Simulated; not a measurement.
**AlPt: properties at the relaxed cell**

Aim: for AlPt, relax it again with other functionals.

Computed with an electronic-structure code (DFT PBE, scalar-relativistic, plane waves, PAW, unless a step's input says otherwise).

1 further run of the same task is left out (set aside as unsound or not needed).

## 1. The structure to begin with

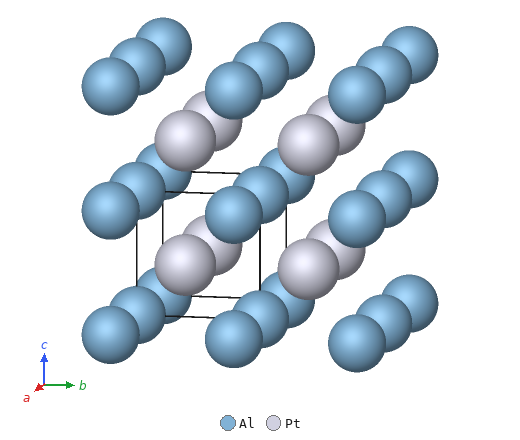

Start, viewed slightly off an axis; aluminium light blue, platinum light grey. 2×2×2 cells are drawn. Atoms on the faces are drawn again on the opposite ones.

As a file:

```
Al Pt
1.0
     3.09030    0.00000    0.00000
     0.00000    3.09030    0.00000
     0.00000    0.00000    3.09030
Al Pt
1 1
Direct
  0.00000 0.00000 0.00000
  0.50000 0.50000 0.50000
```

It goes back to an entry of the Materials Project, which need not be the stable form.

This cell was relaxed beforehand with the same method: volume 14.76 Å³/atom, gap on the mesh none (metal).

## 2. Relaxing with PBEsol

File input.yaml:

```yaml
crystal:
  lattice:
    - [3.0903019325, 0.0, 0.0]
    - [0.0, 3.0903019325, 0.0]
    - [0.0, 0.0, 3.0903019325]
  atoms:
    - { symbol: Al, position: [0.0, 0.0, 0.0] }
    - { symbol: Pt, position: [0.5, 0.5, 0.5] }
basis:
  ecutwfc: 420
kpoints:
  mp_grid: { grid: [14, 14, 14] }
hamiltonian:
  xc: pbesol
scf:
  occupations: { method: gaussian, width: 0.1 }
output:
  forces: true
  stress: true
  eigenvalues: true
relax:
  adjacent_minimum: "off"
  f_tol: 0.005
  max_steps: 50
  cell: { stress_tol: 0.05 }
```

The run is started by

```bash
$ dft run input.yaml --threads 1 --pin off --max-ram 2560MiB --backend cpu --events-out ev --progress --plain --runs-dir out
```

The log of the run:

```text
Warning: RAYON_NUM_THREADS=1 ignored (pool sized by the plan → 1); use --threads N
Engine: dft, x86_64-unknown-linux-gnu
Pseudopotentials: kind: paw
Pseudopotential: Al, paw, valence charge 3, recommended cutoff 420 eV (normal), Al.paw
Pseudopotential: Pt, paw, valence charge 18, recommended cutoff 420 eV (normal), Pt.paw
Functional definition: PBEsol
  exchange = pbesol_x
  correlation = pbesol_c
Crystal: 2 atoms, lattice volume = 29.512 Å³
Basis set: ecut = 420 eV, 587 PW (Γ), exchange–correlation on 48×48×48 points (8 copies of the dense FFT grid, shifted against one another)
Bands: 15, of which v1, the nominal top of the filled ones, is band 11 counted from 1 (10 counted from 0)
Symmetry: 48 space group operations
Space group: Pm-3m (ITA 221), of the structure as read, at distance tolerance 3.1e-5 Å
k-points: 120 of 2744
Non-local potential: Al, projectors of the file, l = 0: 2, l = 1: 2, l = 2: 1
Non-local potential: Pt, projectors of the file, l = 0: 3, l = 1: 2, l = 2: 2, l = 3: 1
PAW form: soft (Blöchl's): semilocal exchange-correlation on the pseudo side does not see the compensation charge
PAW frozen core: Al, regenerated for the run's functional, and the local potential with it (the file was generated under x = pbe(κ = 0.804, μ = 0.2195149727645171), c = pbe(β = 0.06672455060314922))
PAW frozen core: Pt, regenerated for the run's functional, and the local potential with it (the file was generated under x = pbe(κ = 0.804, μ = 0.2195149727645171), c = pbe(β = 0.06672455060314922))
PAW one-centre angular grid: Al, 110 points (default); XC on 64 Gauss nodes
PAW one-centre angular grid: Pt, 590 points (default); XC on 64 Gauss nodes
Initial density: superposition of atomic densities (neutral atoms: chi_scale 0, normalization atom), corrected by the library's trained network
Initial wavefunctions: pseudopotential atomic-orbital guess
Functional: x = pbesol(κ = 0.804, μ = 0.12345679012345678), c = pbesol(β = 0.046)
SCF iter   1: F=—  HF=-12910.217493 eV  |F-HF|=—  |Δ(HF+E_count)|=         —  Δρ=2.86e-3  dr2=1.43e-3  ethr=1.77e-3  ⟨swp⟩=5.0  Hψ=8742  notcnv=0
preconditioner: auto → none  [metal: Δε(μ)=0.054 eV  Ē_g=10.253 eV  σ=0.100 eV  W_gap=0.29  n_scr=6 (ndim 8)  ℏωp=24.6 eV  f_vac=0.000  D(μ)=0.85/eV (n_scr^D=6)  sad-step TF]
SCF iter   2: F=—  HF=-12910.218043 eV  |F-HF|=—  |Δ(HF+E_count)|=   5.50e-4  Δρ=1.58e-3  dr2=4.51e-4  ethr=6.83e-6  ⟨swp⟩=2.1  Hψ=3454  notcnv=0
SCF iter   3: F=—  HF=-12910.217920 eV  |F-HF|=—  |Δ(HF+E_count)|=   1.23e-4  Δρ=1.61e-4  dr2=6.51e-6  ethr=2.15e-6  ⟨swp⟩=2.5  Hψ=2428  notcnv=0
SCF iter   4: F=—  HF=-12910.217897 eV  |F-HF|=—  |Δ(HF+E_count)|=   2.28e-5  Δρ=2.96e-5  dr2=1.44e-7  ethr=3.10e-8  ⟨swp⟩=2.0  Hψ=2587  notcnv=0
iter 5 did not close the SCF: its close was put off for the readings that it lacked (scf_convergence_deferred on its scf_iter line)
SCF iter   5: F=-12910.217897 eV  HF=-12910.217897 eV  |F-HF|=5.73e-9  |Δ(HF+E_count)|=   3.41e-8  Δρ=6.18e-6  dr2=7.34e-9  ethr=6.84e-10  ⟨swp⟩=2.1  Hψ=2965  notcnv=0
SCF iter   6: F=-12910.217897 eV  HF=-12910.217897 eV  |F-HF|=0.00e0  |Δ(HF+E_count)|=   2.16e-9  Δρ=4.63e-7  dr2=1.87e-11  ethr=3.50e-11  ⟨swp⟩=2.8  Hψ=5986  notcnv=0
SCF 1 converged in 6 iterations: F = -12910.217897 eV  dr2 = 1.87e-11
relax step   1: F+E_penalty+E_count = -12910.21789727 eV  Δ(F+E_penalty+E_count) = +0.000e0 eV  max|allowed force component| = 3.916e-29 eV/Å  Δτ_max = 0.0000 Å  P = -5.519 GPa  Ω = 29.512 Å³  (6 SCF iters, dr2 threshold 1.00e-7 eV, accepted)
Crystal: 2 atoms, lattice volume = 28.060 Å³
Basis set: ecut = 420 eV, 515 PW (Γ), exchange–correlation on 48×48×48 points (8 copies of the dense FFT grid, shifted against one another)
Initial density: handed on by an earlier stage of this run
Initial wavefunctions: those handed on with the density
iter 1 solved again at ethr=6.42e-5 eV; its pass at ethr=3.10e-3 eV (dr2=1.35e-2 eV) is discarded
SCF iter   1: F=—  HF=-12910.229340 eV  |F-HF|=—  |Δ(HF+E_count)|=         —  Δρ=5.84e-3  dr2=1.36e-2  ethr=6.42e-5  ⟨swp⟩=1.0  Hψ=10998  notcnv=0
preconditioner: auto → none  [metal: Δε(μ)=0.071 eV  Ē_g=10.668 eV  σ=0.100 eV  W_gap=0.38  n_scr=6 (ndim 8)  ℏωp=25.3 eV  f_vac=0.000  D(μ)=0.90/eV (n_scr^D=6)]
SCF iter   2: F=—  HF=-12910.225908 eV  |F-HF|=—  |Δ(HF+E_count)|=   3.43e-3  Δρ=2.08e-3  dr2=1.24e-3  ethr=6.42e-5  ⟨swp⟩=2.0  Hψ=2376  notcnv=0
SCF iter   3: F=—  HF=-12910.225477 eV  |F-HF|=—  |Δ(HF+E_count)|=   4.31e-4  Δρ=3.63e-4  dr2=3.55e-5  ethr=5.91e-6  ⟨swp⟩=2.1  Hψ=2424  notcnv=0
SCF iter   4: F=—  HF=-12910.225449 eV  |F-HF|=—  |Δ(HF+E_count)|=   2.83e-5  Δρ=3.92e-5  dr2=1.17e-7  ethr=1.69e-7  ⟨swp⟩=2.4  Hψ=2526  notcnv=0
iter 5 did not close the SCF: its close was put off for the readings that it lacked (scf_convergence_deferred on its scf_iter line)
SCF iter   5: F=-12910.225449 eV  HF=-12910.225449 eV  |F-HF|=1.82e-11  |Δ(HF+E_count)|=   1.21e-7  Δρ=1.13e-6  dr2=7.39e-11  ethr=5.57e-10  ⟨swp⟩=2.0  Hψ=2533  notcnv=0
SCF iter   6: F=-12910.225449 eV  HF=-12910.225449 eV  |F-HF|=1.82e-12  |Δ(HF+E_count)|=  4.73e-11  Δρ=1.55e-7  dr2=4.18e-12  ethr=1.00e-12  ⟨swp⟩=1.0  Hψ=4884  notcnv=0
SCF 2 converged in 6 iterations: F = -12910.225449 eV  dr2 = 4.18e-12
relax step   2: F+E_penalty+E_count = -12910.22544863 eV  Δ(F+E_penalty+E_count) = -7.551e-3 eV  max|allowed force component| = 4.207e-30 eV/Å  Δτ_max = 0.0000 Å  P = +4.445 GPa  Ω = 28.060 Å³  energy of the carried Pulay correction = +5.156e-4 eV  (6 SCF iters, dr2 threshold 2.00e-7 eV, accepted)
Crystal: 2 atoms, lattice volume = 28.690 Å³
iter 1 solved again at ethr=1.18e-5 eV; its pass at ethr=3.10e-3 eV (dr2=2.48e-3 eV) is discarded
SCF iter   1: F=—  HF=-12910.234111 eV  |F-HF|=—  |Δ(HF+E_count)|=         —  Δρ=2.58e-3  dr2=2.76e-3  ethr=1.18e-5  ⟨swp⟩=1.4  Hψ=11041  notcnv=0
preconditioner: auto → none  [metal: Δε(μ)=0.057 eV  Ē_g=10.529 eV  σ=0.100 eV  W_gap=0.31  n_scr=6 (ndim 8)  ℏωp=25.0 eV  f_vac=0.000  D(μ)=0.84/eV (n_scr^D=6)]
SCF iter   2: F=—  HF=-12910.233420 eV  |F-HF|=—  |Δ(HF+E_count)|=   6.91e-4  Δρ=9.30e-4  dr2=2.57e-4  ethr=1.18e-5  ⟨swp⟩=2.1  Hψ=2375  notcnv=0
SCF iter   3: F=—  HF=-12910.233330 eV  |F-HF|=—  |Δ(HF+E_count)|=   9.00e-5  Δρ=1.59e-4  dr2=7.25e-6  ethr=1.22e-6  ⟨swp⟩=2.0  Hψ=2385  notcnv=0
SCF iter   4: F=—  HF=-12910.233311 eV  |F-HF|=—  |Δ(HF+E_count)|=   1.86e-5  Δρ=1.83e-5  dr2=2.74e-8  ethr=3.45e-8  ⟨swp⟩=2.4  Hψ=2517  notcnv=0
iter 5 did not close the SCF: its close was put off for the readings that it lacked (scf_convergence_deferred on its scf_iter line)
SCF iter   5: F=-12910.233311 eV  HF=-12910.233311 eV  |F-HF|=1.82e-11  |Δ(HF+E_count)|=   2.45e-8  Δρ=5.90e-7  dr2=4.01e-11  ethr=1.30e-10  ⟨swp⟩=2.2  Hψ=2624  notcnv=0
SCF iter   6: F=-12910.233311 eV  HF=-12910.233311 eV  |F-HF|=1.82e-12  |Δ(HF+E_count)|=  2.18e-11  Δρ=7.96e-8  dr2=1.46e-12  ethr=1.00e-12  ⟨swp⟩=1.0  Hψ=4606  notcnv=0
SCF 3 converged in 6 iterations: F = -12910.233311 eV  dr2 = 1.46e-12
relax step   3: F+E_penalty+E_count = -12910.23331118 eV  Δ(F+E_penalty+E_count) = -7.863e-3 eV  max|allowed force component| = 8.012e-30 eV/Å  Δτ_max = 0.0000 Å  P = -0.231 GPa  Ω = 28.690 Å³  energy of the carried Pulay correction = +2.889e-4 eV  (6 SCF iters, dr2 threshold 2.00e-7 eV, accepted)
Crystal: 2 atoms, lattice volume = 28.657 Å³
iter 1 solved again at ethr=3.12e-8 eV; its pass at ethr=3.10e-3 eV (dr2=6.55e-6 eV) is discarded
SCF iter   1: F=—  HF=-12910.233367 eV  |F-HF|=—  |Δ(HF+E_count)|=         —  Δρ=1.33e-4  dr2=7.36e-6  ethr=3.12e-8  ⟨swp⟩=2.0  Hψ=10613  notcnv=0
preconditioner: auto → none  [metal: Δε(μ)=0.061 eV  Ē_g=10.517 eV  σ=0.100 eV  W_gap=0.33  n_scr=6 (ndim 8)  ℏωp=25.0 eV  f_vac=0.000  D(μ)=0.86/eV (n_scr^D=6)]
SCF iter   2: F=—  HF=-12910.233347 eV  |F-HF|=—  |Δ(HF+E_count)|=   2.04e-5  Δρ=4.77e-5  dr2=6.62e-7  ethr=3.12e-8  ⟨swp⟩=2.3  Hψ=2417  notcnv=0
iter 3 did not close the SCF: its close was put off for the readings that it lacked (scf_convergence_deferred on its scf_iter line)
SCF iter   3: F=-12910.233347 eV  HF=-12910.233347 eV  |F-HF|=1.90e-8  |Δ(HF+E_count)|=   2.34e-7  Δρ=8.71e-6  dr2=2.39e-8  ethr=3.15e-9  ⟨swp⟩=1.9  Hψ=2307  notcnv=0
iter 4 did not close the SCF: its close was put off for the readings that it lacked (scf_convergence_deferred on its scf_iter line)
SCF iter   4: F=-12910.233347 eV  HF=-12910.233347 eV  |F-HF|=2.36e-11  |Δ(HF+E_count)|=   6.85e-9  Δρ=9.74e-7  dr2=8.06e-11  ethr=1.14e-10  ⟨swp⟩=2.4  Hψ=2479  notcnv=0
iter 5 did not close the SCF: its close was put off for the readings that it lacked (scf_convergence_deferred on its scf_iter line)
SCF iter   5: F=-12910.233347 eV  HF=-12910.233347 eV  |F-HF|=9.09e-12  |Δ(HF+E_count)|=  5.64e-11  Δρ=7.28e-8  dr2=8.68e-13  ethr=1.00e-12  ⟨swp⟩=1.9  Hψ=2262  notcnv=0
SCF iter   6: F=-12910.233347 eV  HF=-12910.233347 eV  |F-HF|=3.64e-12  |Δ(HF+E_count)|=    0.00e0  Δρ=3.88e-9  dr2=2.62e-15  ethr=1.00e-12  ⟨swp⟩=1.0  Hψ=4080  notcnv=0
SCF 4 converged in 6 iterations: F = -12910.233347 eV  dr2 = 2.62e-15
relax step   4: F+E_penalty+E_count = -12910.23334667 eV  Δ(F+E_penalty+E_count) = -3.549e-5 eV  max|allowed force component| = 4.289e-30 eV/Å  Δτ_max = 0.0000 Å  P = -0.002 GPa  Ω = 28.657 Å³  energy of the carried Pulay correction = +3.005e-4 eV  (6 SCF iters, dr2 threshold 1.33e-7 eV, accepted)
Initial wavefunctions: pseudopotential atomic-orbital guess (no wavefunctions were taken with the density)
iter 1 solved again at ethr=3.74e-9 eV; its pass at ethr=3.10e-3 eV (dr2=7.85e-7 eV) is discarded
SCF iter   1: F=—  HF=-12910.233075 eV  |F-HF|=—  |Δ(HF+E_count)|=         —  Δρ=5.68e-5  dr2=1.52e-7  ethr=3.74e-9  ⟨swp⟩=4.1  Hψ=14536  notcnv=0
preconditioner: auto → none  [metal: Δε(μ)=0.061 eV  Ē_g=10.519 eV  σ=0.100 eV  W_gap=0.33  n_scr=6 (ndim 8)  ℏωp=25.0 eV  f_vac=0.000  D(μ)=0.86/eV (n_scr^D=6)]
SCF iter   2: F=—  HF=-12910.233056 eV  |F-HF|=—  |Δ(HF+E_count)|=   1.85e-5  Δρ=2.62e-5  dr2=2.74e-8  ethr=7.23e-10  ⟨swp⟩=2.3  Hψ=3059  notcnv=0
SCF iter   3: F=—  HF=-12910.233056 eV  |F-HF|=—  |Δ(HF+E_count)|=   1.21e-8  Δρ=3.76e-6  dr2=7.12e-10  ethr=1.30e-10  ⟨swp⟩=3.0  Hψ=2612  notcnv=0
SCF iter   4: F=—  HF=-12910.233056 eV  |F-HF|=—  |Δ(HF+E_count)|=  6.06e-10  Δρ=6.19e-7  dr2=2.40e-11  ethr=3.39e-12  ⟨swp⟩=2.8  Hψ=3058  notcnv=0
iter 5 did not close the SCF: its close was put off for the readings that it lacked (scf_convergence_deferred on its scf_iter line)
SCF iter   5: F=-12910.233056 eV  HF=-12910.233056 eV  |F-HF|=1.82e-12  |Δ(HF+E_count)|=  1.82e-11  Δρ=3.20e-8  dr2=9.82e-14  ethr=1.00e-12  ⟨swp⟩=1.0  Hψ=1800  notcnv=0
SCF iter   6: F=-12910.233056 eV  HF=-12910.233056 eV  |F-HF|=1.27e-11  |Δ(HF+E_count)|=  9.09e-12  Δρ=7.55e-9  dr2=5.43e-15  ethr=1.00e-12  ⟨swp⟩=3.0  Hψ=6294  notcnv=0
SCF 5 converged in 6 iterations: F = -12910.233056 eV  dr2 = 5.43e-15
relax step   5: F+E_penalty+E_count = -12910.23305613 eV  Δ(F+E_penalty+E_count) = +2.905e-4 eV  max|allowed force component| = 8.439e-30 eV/Å  Δτ_max = 0.0000 Å  P = -0.006 GPa  Ω = 28.657 Å³  stress off target by 5.82e-3 GPa  SCF on the basis re-selected at this cell (its energy is not comparable with the rows above)  (6 SCF iters)
basis re-selected at this cell: Δ(F+E_penalty+E_count) = +2.905e-4 eV, ΔP = -0.004 GPa vs the last step (what re-selecting the basis moved, of the pressure what is left beyond the Pulay correction that the steps carried, after the strain that the cell walked since its last selection, with what the two solves' SCF thresholds leave and, on support functions, any second-order correction that the steps lacked; it is no measure of the basis error at this ecutwfc). This SCF's stress stands 5.82e-3 GPa from its target on what of the cell is left free (relax.cell.stress_tol is 5.00e-2 GPa) and its largest allowed force component is 8.44e-30 eV/Å (relax.f_tol is 5.00e-3 eV/Å): within both
SCF converged after 6 iterations
Free energy (F): -12910.233056 eV
Harris-Foulkes:  -12910.233056 eV  (|F-HF|=1.27e-11)
Internal energy: -12910.228743 eV  (E = F + TS)
E sigma→0 (E₀):  -12910.230899 eV
Entropy (-TS):   -0.004313 eV (-2.157 meV/atom)
Fermi energy:    17.449951 eV
--- Per-component energies (eV) ---
  E_band       = -211.281430
  E_kinetic    = 666.026798
  E_local      = -2117.617042  (includes V_loc(G=0)·N_el)
  E_nonlocal   = 212.020838
  E_hartree    = 829.235473
  E_xc         = -302.062318
  E_vxc        = -334.661796  (∫ρ·V_xc dr)
  E_paw        = -9771.433598  (= ΣΔE_a)
  E_vpaw       = -295.521362  (= ΣTr[D̂ρ^β])
  E_aug_tail   = 0.000187  (compensation charges beyond the density's cutoff)
  E_ewald      = -2426.705200
  E_core_change = 0.306120  (= ΣΔE_core)
  E_smearing   = -0.004313  (= −TS)
  E_closure    = 0.000000  (closes the sum)
  Σ components = -12910.233056   (vs F -12910.233056, Δ=0.00e0)
--- Forces (eV/Å), atoms counted from 1 ---
  atom   1  Al     0.00000000    -0.00000000     0.00000000
  atom   2  Pt     0.00000000     0.00000000    -0.00000000
  max |Σ_I F_I| component: 1.68e-29 eV/Å
--- Stress (GPa, compression-positive) ---
       -0.005820       0.000000      -0.000000
        0.000000      -0.005820       0.000000
       -0.000000       0.000000      -0.005820
  P = ⅓ Tr σ = -0.0058 GPa (-0.058 kbar)
--- Band table (eV; the first three rows and the last of 120) ---
  k-point 0: bands = ["-81.5425", "-35.7266", "-35.7266", "-35.7266", "5.6096", "11.6208", "11.6208", "14.7440", "14.7440", "14.7440", "21.3560", "21.3560", "21.3560", "26.5599", "26.5599"]
  k-point 1: bands = ["-81.5424", "-35.7309", "-35.7263", "-35.7263", "5.7057", "11.6482", "11.6574", "14.6467", "14.6467", "14.7539", "20.7840", "21.5323", "21.5323", "26.3685", "26.8301"]
  k-point 2: bands = ["-81.5420", "-35.7430", "-35.7253", "-35.7253", "5.9900", "11.7265", "11.7451", "14.3934", "14.3934", "14.7820", "19.5957", "22.0223", "22.0223", "25.8664", "27.0663"]
  k-point 119: bands = ["-81.5350", "-35.7965", "-35.7965", "-35.7965", "10.7941", "10.7941", "10.7941", "16.1081", "16.1081", "18.1814", "19.1810", "19.1810", "19.1810", "22.4451", "23.6545"]
--- Relaxed structure (4 steps of the walk, 4 accepted, 1 SCFs on fresh bases) ---
  F+E_penalty+E_count = -12910.23305613 eV   max|allowed force component| = 8.439e-30 eV/Å   (the final SCF, on the basis selected at the relaxed cell)
  cell:  # Å, volume = 28.6571 Å³
    - [3.0601603424934893, -3.209883240645393e-34, 3.209883240645393e-34]
    - [-4.49383653690355e-34, 3.0601603424934893, 0.0]
    - [3.209883240645393e-34, 0.0, 3.0601603424934893]
  atoms:
    - { symbol: Al, position: [-3.3757609320976674e-35, 2.1423098222880175e-35, -1.1808602623801639e-48] }
    - { symbol: Pt, position: [0.5, 0.5, 0.5] }
```

It took 12 s on 1 thread of Intel Xeon at 2.60GHz (Ice Lake), shared host; peak memory 0.41 GiB.

The steps of the relaxation:

```
step  E - E(step 1) (eV/cell)  largest force component (eV/Å)  pressure (GPa)  volume (Å³)
   1                   0.0000                          0.0000           -5.52        29.51
   2                  -0.0076                          0.0000            4.44        28.06
   3                  -0.0154                          0.0000           -0.23        28.69
   4                  -0.0154                          0.0000            0.00        28.66
   5                  -0.0152                          0.0000           -0.01        28.66
```

Step 1 is the start. Step 5 repeats the geometry before it on a plane-wave basis chosen anew for that cell, so its energy need not be comparable with the rows above.

|  | before | after | change |
| --- | --- | --- | --- |
| a (Å) | 3.090 | 3.060 | -1.0 % |
| b (Å) | 3.090 | 3.060 | -1.0 % |
| c (Å) | 3.090 | 3.060 | -1.0 % |
| volume (Å³/atom) | 14.76 | 14.33 | -2.9 % |
| shortest distance (Å) | 2.676 | 2.650 | -1.0 % |
| space group (0.01 Å) | Pm-3m | Pm-3m | same |

Forces and stress were held to the start's 48 operations: a distortion of lower symmetry was not tested.

[end of part 1 of 2]
